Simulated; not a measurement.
# Cu2O (Cuprite): what the settings do to the optical spectrum

How far do the settings move the optical read-outs of Cu2O (Cuprite)? The cell comes from an older database entry, whose edges can differ from later determinations, mostly by under a per cent.

Calculated with an electronic-structure code; DFT, PBE, plane-wave PAW, default files, scalar-relativistic, independent-particle optical response without local fields.

The database entry behind the starting cell differs from later determinations by our own check (0.1 to 0.3 % short, probably kX units), so it need not match the best structure at ambient conditions.

### Step 1. Set-up

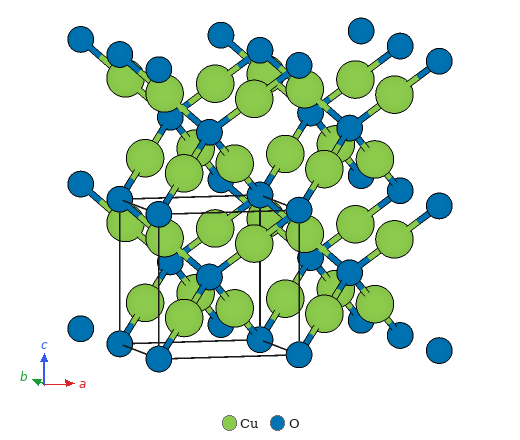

The cell as given, slightly off an axis (copper green, oxygen blue). 2×2×2 cells are drawn. Bonds to atoms that aren't drawn are left out. Some periodic images of atoms are drawn too.

As a file:

```cif
data_structure
_symmetry_space_group_name_H-M 'Pn-3m:1'
_symmetry_Int_Tables_number 224
_cell_length_a 4.2600
_cell_length_b 4.2600
_cell_length_c 4.2600
_cell_angle_alpha 90.000
_cell_angle_beta 90.000
_cell_angle_gamma 90.000
_cell_volume 77.31
loop_
_atom_site_label
_atom_site_type_symbol
_atom_site_symmetry_multiplicity
_atom_site_Wyckoff_symbol
_atom_site_fract_x
_atom_site_fract_y
_atom_site_fract_z
_atom_site_occupancy
Cu1 Cu 4 b 0.75000 0.25000 0.75000 1
O1 O 2 a 0.50000 0.50000 0.50000 1
```

### Step 2. Spectrum

With the density converged, the vertical transitions are summed over the zone.

Contents of input.yaml:

```yaml
crystal:
  lattice:
    - [4.26, 0.0, 0.0]
    - [0.0, 4.26, 0.0]
    - [0.0, 0.0, 4.26]
  atoms:
    - { symbol: Cu, position: [0.75, 0.25, 0.75] }
    - { symbol: Cu, position: [0.75, 0.75, 0.25] }
    - { symbol: Cu, position: [0.25, 0.75, 0.75] }
    - { symbol: Cu, position: [0.25, 0.25, 0.25] }
    - { symbol: O, position: [0.5, 0.5, 0.5] }
    - { symbol: O, position: [0.0, 0.0, 0.0] }
kpoints:
  mp_grid: { grid: [5, 5, 5] }
scf:
  occupations: { method: fixed }
hamiltonian:
  xc: pbe
  pseudopotentials: { kind: paw }
output:
  optics:
    e_range: [0, 20]
    de: 0.05
    sigma: 0.1
    nscf_kmesh: { grid: [6, 6, 6] }
    bands: { spectra_wanted_up_to: 20 }
```

Run with:

```
$ dft run input.yaml --threads 4 --pin off --max-ram 8192MiB --backend cpu --events-out ev --progress --plain --runs-dir out
```

Numbers of over 12 decimals in the logs are rounded to 6 here.

Output:

```text
[...]
Crystal: 6 atoms, lattice volume = 77.309 Å³
Basis set: ecut = 420 eV, 1503 PW (Γ)
Bands: 53, of which v1, the nominal top of the filled ones, is band 44 counted from 1 (43 counted from 0)
[...]
Space group: Pn-3m (ITA 224), of the structure as read, at distance tolerance 4.3e-5 Å
k-points: 10 of 125
[...]
preconditioner: auto → Resta (q_TF=auto, 2.788 Å⁻¹)  ε∞=10.9  [insulator: Δε(μ)=0.536 eV  Ē_g=10.020 eV  n_scr=26 (ndim 8)  ℏωp=31.6 eV  f_vac=0.023  ε∞_Penn≈10.9]
[...]
SCF 1 converged in 11 iterations: F = -27632.968124 eV  dr2 = 2.85e-12
[...]
SCF converged after 11 iterations
Free energy (F): -27632.968124 eV
[...]
Fermi energy:    11.000244 eV
[...]
(head of the table of spectra)
# eps_inf(xx yy zz) = 9.567170 9.567170 9.567170
# eps_inf_bands = all
# eps_inf_summed_bands(xx yy zz) = 9.419686 9.419686 9.419686
# eps_inf_completed(xx yy zz) = 9.567170 9.567170 9.567170
# k_sum = mesh_cells
# eps2_relative_error = 0.0007
# eps_inf_relative_error = 0.0037
# f_sum_n_eff(xx yy zz) = 26.477251 26.477251 26.477251 of n_electrons = 88.000000
# f_sum_n_eff_momentum_only(xx yy zz) = 18.478684 18.478684 18.478684
# n_bands = 87
# n_bands_set_by = photon_energy
# valid_up_to_ev = 32.464109
# evaluated_top_ev = 147.700000
# all_electron_strengths = true
# band_completion = completed
# lanczos_steps = 8
# wanted_up_to_ev = 20.000000
# change_inside_cells = 0.0004 (estimated)
```

Run time: 49 s. Hardware: 4 threads of Arm Neoverse N1, shared host; peak memory 1.1 GiB.

Numbers from this step:

```
electronic dielectric constant ε∞, mean over x, y and z (by symmetry where fewer were run)                                                          : 9.567
absorption onset, first axis (α over 10⁴ cm⁻¹, or the direct gap if that lies higher)                                                               : 1.192 eV
main peak of Im epsilon, first axis                                                                                                                 : 3.012 eV
photocurrent from vertical transitions in a film 500 nm thick on a perfect mirror (two passes), AM1.5G, no front reflection, all carriers collected : 41.20 mA/cm²
least direct gap on the mesh                                                                                                                        : 0.5340 eV
bands summed                                                                                                                                        : 87
spectra valid up to                                                                                                                                 : 32.46 eV
program's estimate of the k-sum error in Im epsilon                                                                                                 : 0.07 %
electrons in the f-sum                                                                                                                              : 26.48
```

The Im ε, any direction has structure finer than the step of the table below, so its rows give means over 1 eV, whole bins alone (the curve runs from 0 to 20 eV). Peaks (eV: height): 3.0: 16.0, 3.9: 14.1.

Im ε, any direction against photon energy; means over each step:

| photon energy (eV) | Im ε, any direction |
| --- | --- |
| 1 | 0.660 |
| 2 | 4.01 |
| 3 | 12.0 |
| 4 | 11.1 |
| 5 | 4.61 |
| 6 | 3.36 |
| 7 | 2.82 |
| 8 | 3.34 |
| 9 | 2.20 |
| 10 | 2.04 |
| 11 | 2.01 |
| 12 | 1.62 |
| 13 | 1.36 |
| 14 | 1.20 |
| 15 | 1.16 |
| 16 | 1.05 |
| 17 | 0.999 |
| 18 | 1.14 |
| 19 | 0.924 |

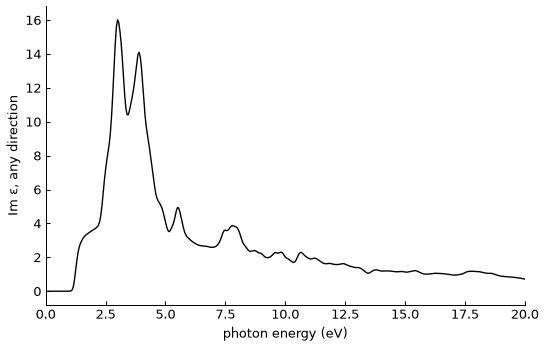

Im ε, any direction, plotted against photon energy.

### Step 3. Functional r2SCAN

r2SCAN is a meta-GGA; through the kinetic-energy density it tends to open gaps somewhat over a GGA.

This step: DFT, r2SCAN, plane-wave PAW, default files, scalar-relativistic, independent-particle optical response without local fields.

input.yaml, as its differences from that of step 2:

```diff
@@ -17,3 +17,3 @@
 hamiltonian:
-  xc: pbe
+  xc: r2scan
   pseudopotentials: { kind: paw }
```

Output:

```text
[...]
Crystal: 6 atoms, lattice volume = 77.309 Å³
Basis set: ecut = 500 eV, 1935 PW (Γ), exchange–correlation on 128×128×128 points (64 copies of the dense FFT grid, shifted against one another)
Bands: 53, of which v1, the nominal top of the filled ones, is band 44 counted from 1 (43 counted from 0)
[...]
k-points: 10 of 125
[...]
SCF 1 converged in 11 iterations: F = -27659.836132 eV  dr2 = 1.87e-12
[...]
SCF converged after 11 iterations
Free energy (F): -27659.836132 eV
[...]
Fermi energy:    10.803985 eV
[...]
(head of the table of spectra)
# eps_inf(xx yy zz) = 8.327603 8.327603 8.327603
# eps_inf_bands = all
# eps_inf_summed_bands(xx yy zz) = 8.181941 8.181941 8.181941
# eps_inf_completed(xx yy zz) = 8.327603 8.327603 8.327603
# k_sum = mesh_cells
# eps2_relative_error = 0.0007
# eps_inf_relative_error = 0.0037
# f_sum_n_eff(xx yy zz) = 27.201045 27.201045 27.201045 of n_electrons = 88.000000
# f_sum_n_eff_momentum_only(xx yy zz) = 17.615493 17.615493 17.615493
# n_bands = 87
# n_bands_set_by = photon_energy
# valid_up_to_ev = 33.546699
# evaluated_top_ev = 152.650000
# all_electron_strengths = true
# band_completion = completed
# lanczos_steps = 8
# wanted_up_to_ev = 20.000000
# change_inside_cells = 0.0003 (estimated)
```

It took 67 s on 4 threads; peak memory 1.3 GiB; 4.4 min of CPU time.

This step gave:

```
electronic dielectric constant ε∞, mean over x, y and z (by symmetry where fewer were run)                                                          : 8.328
absorption onset, first axis (α over 10⁴ cm⁻¹, or the direct gap if that lies higher)                                                               : 1.457 eV
main peak of Im epsilon, first axis                                                                                                                 : 3.271 eV
photocurrent from vertical transitions in a film 500 nm thick on a perfect mirror (two passes), AM1.5G, no front reflection, all carriers collected : 31.49 mA/cm²
least direct gap on the mesh                                                                                                                        : 0.7710 eV
spectra valid up to                                                                                                                                 : 33.55 eV
electrons in the f-sum                                                                                                                              : 27.20
```

The Im ε has structure finer than the step of the table below, so its rows give means over 1 eV, whole bins alone (the curve runs from 0 to 20 eV). Peaks (eV: height): base run 3.0: 16.0, 3.9: 14.1; functional r2SCAN 3.2: 13.7, 4.2: 13.0.

The runs together. Table of Im ε by photon energy; means over each step:

| photon energy (eV) | base run | functional r2SCAN |
| --- | --- | --- |
| 1 | 0.660 | 0.0505 |
| 2 | 4.01 | 2.80 |
| 3 | 12.0 | 9.09 |
| 4 | 11.1 | 11.1 |
| 5 | 4.61 | 5.58 |
| 6 | 3.36 | 3.38 |
| 7 | 2.82 | 2.43 |
| 8 | 3.34 | 3.19 |
| 9 | 2.20 | 2.44 |
| 10 | 2.04 | 2.00 |
| 11 | 2.01 | 1.82 |
| 12 | 1.62 | 1.66 |
| 13 | 1.36 | 1.44 |
| 14 | 1.20 | 1.15 |
| 15 | 1.16 | 1.12 |
| 16 | 1.05 | 1.09 |
| 17 | 0.999 | 0.987 |
| 18 | 1.14 | 0.977 |
| 19 | 0.924 | 1.06 |

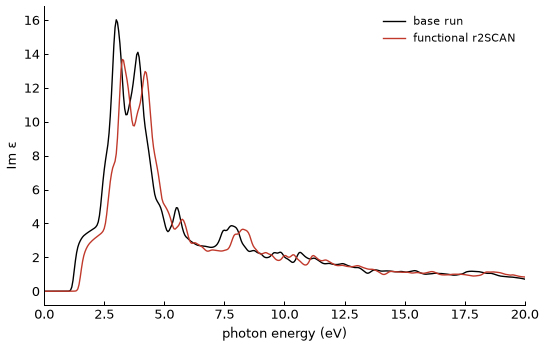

Im ε against photon energy.

ε∞ goes from 9.57 to 8.33, the least direct gap goes from 0.534 to 0.771 eV, the onset goes from 1.19 to 1.46 eV and the main peak goes from 3.01 to 3.27 eV, at 1.4 times the base run's time.

### Step 4. Functional LDA

The cell stays as it is, so only the potential changes with the functional.

This step: DFT, LDA, plane-wave PAW, default files, scalar-relativistic, independent-particle optical response without local fields.

input.yaml, as its differences from that of step 3:

```diff
@@ -17,3 +17,3 @@
 hamiltonian:
-  xc: r2scan
+  xc: lda
   pseudopotentials: { kind: paw }
```

Output:

```text
[...]
Crystal: 6 atoms, lattice volume = 77.309 Å³
Basis set: ecut = 420 eV, 1503 PW (Γ)
Bands: 53, of which v1, the nominal top of the filled ones, is band 44 counted from 1 (43 counted from 0)
[...]
k-points: 10 of 125
[...]
SCF 1 converged in 12 iterations: F = -27330.469500 eV  dr2 = 1.09e-12
[...]
SCF converged after 12 iterations
Free energy (F): -27330.469500 eV
[...]
Fermi energy:    10.536594 eV
[...]
(head of the table of spectra)
# eps_inf(xx yy zz) = 9.597613 9.597613 9.597613
# eps_inf_bands = all
# eps_inf_summed_bands(xx yy zz) = 9.449494 9.449494 9.449494
# eps_inf_completed(xx yy zz) = 9.597613 9.597613 9.597613
# k_sum = mesh_cells
# eps2_relative_error = 0.0006
# eps_inf_relative_error = 0.0037
# f_sum_n_eff(xx yy zz) = 26.525948 26.525948 26.525948 of n_electrons = 88.000000
# f_sum_n_eff_momentum_only(xx yy zz) = 18.583601 18.583601 18.583601
# n_bands = 87
# n_bands_set_by = photon_energy
# valid_up_to_ev = 32.409892
# evaluated_top_ev = 146.750000
# all_electron_strengths = true
# band_completion = completed
# lanczos_steps = 8
# wanted_up_to_ev = 20.000000
# change_inside_cells = 0.0004 (estimated)
```

Run time: 49 s. Hardware: 4 threads; peak memory 1.1 GiB.

Read-outs, printed or worked out from the files:

| Quantity | Value |
| --- | --- |
| electronic dielectric constant ε∞, mean over x, y and z (by symmetry where fewer were run) | 9.598 |
| absorption onset, first axis (α over 10⁴ cm⁻¹, or the direct gap if that lies higher) | 1.184 eV |
| main peak of Im epsilon, first axis | 3.022 eV |
| photocurrent from vertical transitions in a film 500 nm thick on a perfect mirror (two passes), AM1.5G, no front reflection, all carriers collected | 41.47 mA/cm² |
| least direct gap on the mesh | 0.5375 eV |
| spectra valid up to | 32.41 eV |
| program's estimate of the k-sum error in Im epsilon | 0.06 % |
| electrons in the f-sum | 26.53 |

The Im ε has structure finer than the step of the table below, so its rows give means over 1 eV, whole bins alone (the curve runs from 0 to 20 eV). Peaks (eV: height): base run 3.0: 16.0, 3.9: 14.1; functional LDA 3.0: 16.2, 3.9: 14.0.

The runs together. Im ε against photon energy; means over each step:

| photon energy (eV) | base run | functional LDA |
| --- | --- | --- |
| 1 | 0.660 | 0.681 |
| 2 | 4.01 | 3.95 |
| 3 | 12.0 | 12.0 |
| 4 | 11.1 | 11.0 |
| 5 | 4.61 | 4.58 |
| 6 | 3.36 | 3.48 |
| 7 | 2.82 | 2.86 |
| 8 | 3.34 | 3.37 |
| 9 | 2.20 | 2.20 |
| 10 | 2.04 | 2.06 |
| 11 | 2.01 | 2.04 |
| 12 | 1.62 | 1.66 |
| 13 | 1.36 | 1.37 |
| 14 | 1.20 | 1.22 |
| 15 | 1.16 | 1.18 |
| 16 | 1.05 | 1.04 |
| 17 | 0.999 | 1.01 |
| 18 | 1.14 | 1.14 |
| 19 | 0.924 | 0.917 |

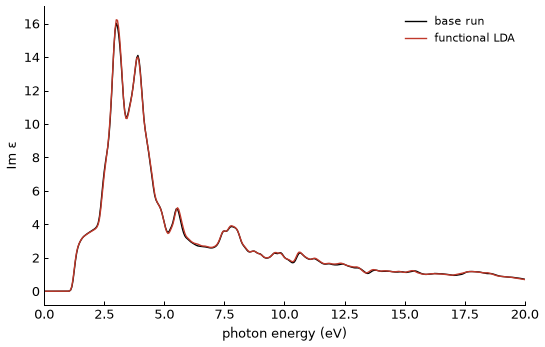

Im ε, plotted against photon energy.

ε∞ goes from 9.57 to 9.60, the least direct gap goes from 0.534 to 0.538 eV, the onset goes from 1.19 to 1.18 eV and the main peak goes from 3.01 to 3.02 eV, at about the same cost.

### Step 5. Functional PBEsol

Another local or semilocal functional on the same cell shows how much of the result is the choice of functional.

This step: DFT, PBEsol, plane-wave PAW, default files, scalar-relativistic, independent-particle optical response without local fields.

input.yaml, as its differences from that of step 4:

```diff
@@ -17,3 +17,3 @@
 hamiltonian:
-  xc: lda
+  xc: pbesol
   pseudopotentials: { kind: paw }
```

Output:

```text
[...]
Crystal: 6 atoms, lattice volume = 77.309 Å³
Basis set: ecut = 420 eV, 1503 PW (Γ)
Bands: 53, of which v1, the nominal top of the filled ones, is band 44 counted from 1 (43 counted from 0)
[...]
k-points: 10 of 125
[...]
SCF 1 converged in 11 iterations: F = -27473.921035 eV  dr2 = 8.93e-12
[...]
SCF converged after 11 iterations
Free energy (F): -27473.921035 eV
[...]
Fermi energy:    10.829284 eV
[...]
(head of the table of spectra)
# eps_inf(xx yy zz) = 9.868629 9.868629 9.868629
# eps_inf_bands = all
# eps_inf_summed_bands(xx yy zz) = 9.721119 9.721119 9.721119
# eps_inf_completed(xx yy zz) = 9.868629 9.868629 9.868629
# k_sum = mesh_cells
# eps2_relative_error = 0.0006
# eps_inf_relative_error = 0.0037
# f_sum_n_eff(xx yy zz) = 26.552990 26.552990 26.552990 of n_electrons = 88.000000
# f_sum_n_eff_momentum_only(xx yy zz) = 18.566695 18.566695 18.566695
# n_bands = 87
# n_bands_set_by = photon_energy
# valid_up_to_ev = 32.389369
# evaluated_top_ev = 147.300000
# all_electron_strengths = true
# band_completion = completed
# lanczos_steps = 8
# wanted_up_to_ev = 20.000000
# change_inside_cells = 0.0004 (estimated)
```

Wall time 49 s (4 threads); peak memory 1.1 GiB.

Read-outs, printed or worked out from the files:

```
electronic dielectric constant ε∞, mean over x, y and z (by symmetry where fewer were run)                                                          : 9.869
absorption onset, first axis (α over 10⁴ cm⁻¹, or the direct gap if that lies higher)                                                               : 1.125 eV
main peak of Im epsilon, first axis                                                                                                                 : 2.977 eV
photocurrent from vertical transitions in a film 500 nm thick on a perfect mirror (two passes), AM1.5G, no front reflection, all carriers collected : 43.79 mA/cm²
least direct gap on the mesh                                                                                                                        : 0.4982 eV
spectra valid up to                                                                                                                                 : 32.39 eV
electrons in the f-sum                                                                                                                              : 26.55
```

The Im ε has structure finer than the step of the table below, so its rows give means over 2 eV, whole bins alone (the curve runs from 0 to 20 eV). Peaks (eV: height): base run 3.0: 16.0, 3.9: 14.1; functional PBEsol 3.0: 16.3, 3.9: 14.1.

The runs together. Table of Im ε by photon energy; means over each step:

| photon energy (eV) | base run | functional PBEsol |
| --- | --- | --- |
| 2 | 5.10 | 5.60 |
| 4 | 10.1 | 9.95 |
| 6 | 3.34 | 3.34 |
| 8 | 3.01 | 3.02 |
| 10 | 2.07 | 2.09 |
| 12 | 1.65 | 1.67 |
| 14 | 1.20 | 1.22 |
| 16 | 1.07 | 1.09 |
| 18 | 1.06 | 1.07 |

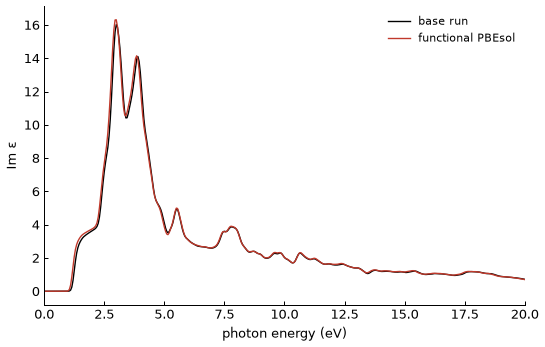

Im ε, plotted against photon energy.

ε∞ goes from 9.57 to 9.87, the least direct gap goes from 0.534 to 0.498 eV, the onset goes from 1.19 to 1.13 eV and the main peak goes from 3.01 to 2.98 eV, at about the same cost.

### Step 6. Static response with local fields, r2SCAN

A static field by perturbation theory: the induced potential is included, and the Born charges come with it.

This step: DFT, r2SCAN, plane-wave PAW, default files, scalar-relativistic, static field response by perturbation theory with local fields.

input.yaml, as its differences from that of step 5:

```diff
@@ -17,10 +17,4 @@
 hamiltonian:
-  xc: pbesol
+  xc: r2scan
   pseudopotentials: { kind: paw }
-output:
-  optics:
-    e_range: [0, 20]
-    de: 0.05
-    sigma: 0.1
-    nscf_kmesh: { grid: [6, 6, 6] }
-    bands: { spectra_wanted_up_to: 20 }
+dielectric: {}
```

Output:

```text
[...]
Crystal: 6 atoms, lattice volume = 77.309 Å³
Basis set: ecut = 500 eV, 1935 PW (Γ), exchange–correlation on 128×128×128 points (64 copies of the dense FFT grid, shifted against one another)
Bands: 53, of which v1, the nominal top of the filled ones, is band 44 counted from 1 (43 counted from 0)
[...]
k-points: 18 of 125 (irreducible under 8 space group operations, time reversal used)
[...]
SCF 1 converged in 10 iterations: F = -27659.836132 eV  dr2 = 2.70e-11
[...]
DFPT response loops at Γ: preconditioner auto → Resta (q_TF=auto, 2.788 Å⁻¹)  ε∞=8.8 (no band partly filled); β = 1.00, the filter's whole step (`scf.mixing.beta` (0.50) is not read by the response loops at its default; to damp them type it under 1.00, their step now; it binds the ground state too); Broyden in place of MSR1
[...]
Bands: 45, of which v1, the nominal top of the filled ones, is band 44 counted from 1 (43 counted from 0)
k-points: 20
[...]
SCF 1 converged in 6 iterations: F = -27659.758933 eV  dr2 = 4.88e-9
[...]
SCF converged after 10 iterations
Free energy (F): -27659.836132 eV
[...]
Fermi energy:    10.803985 eV
[...]
ε∞ (high-frequency dielectric tensor):
[...]
solved inside a basis spanned on kpoints, on 8×8×8 k-points transformed towards the longest dipole: ε∞ is read to err by 3.9e-2, Z* by 2.1e-2 e (field_mesh: kpoints solves on kpoints); Z* is corrected for what the basis lacks
```

Run time: 78 s. Hardware: 4 threads; peak memory 1 GiB; 4.9 min of CPU time.

Numbers from this step:

| Property | Result |
| --- | --- |
| electronic dielectric constant ε∞, mean over x, y and z (by symmetry where fewer were run) | 8.216 |

ε∞ with local fields:

```
8.22 0.00 0.00
0.00 8.22 0.00
0.00 0.00 8.22
```

Diagonal elements. Born, by row:

| atom | Z*xx (e) | Z*yy (e) | Z*zz (e) |
| --- | --- | --- | --- |
| Cu1 | 0.83 | 0.83 | 0.83 |
| Cu2 | 0.83 | 0.83 | 0.83 |
| Cu3 | 0.83 | 0.83 | 0.83 |
| Cu4 | 0.83 | 0.83 | 0.83 |
| O5 | -1.66 | -1.66 | -1.66 |
| O6 | -1.66 | -1.66 | -1.66 |

The ε∞ with local fields is isotropic, 8.22.

(Part 1 of 2 ends here.)

[Logs are printed without paths, hosts, clocks, repeated set-up lines and the standing remarks that a program may print on its own settings, such as how far it seeks lower states.]

[Hosts, paths, dates, database ids (printed as entryN), source tags and the programs' standing remarks are cut or masked in the printed files.]
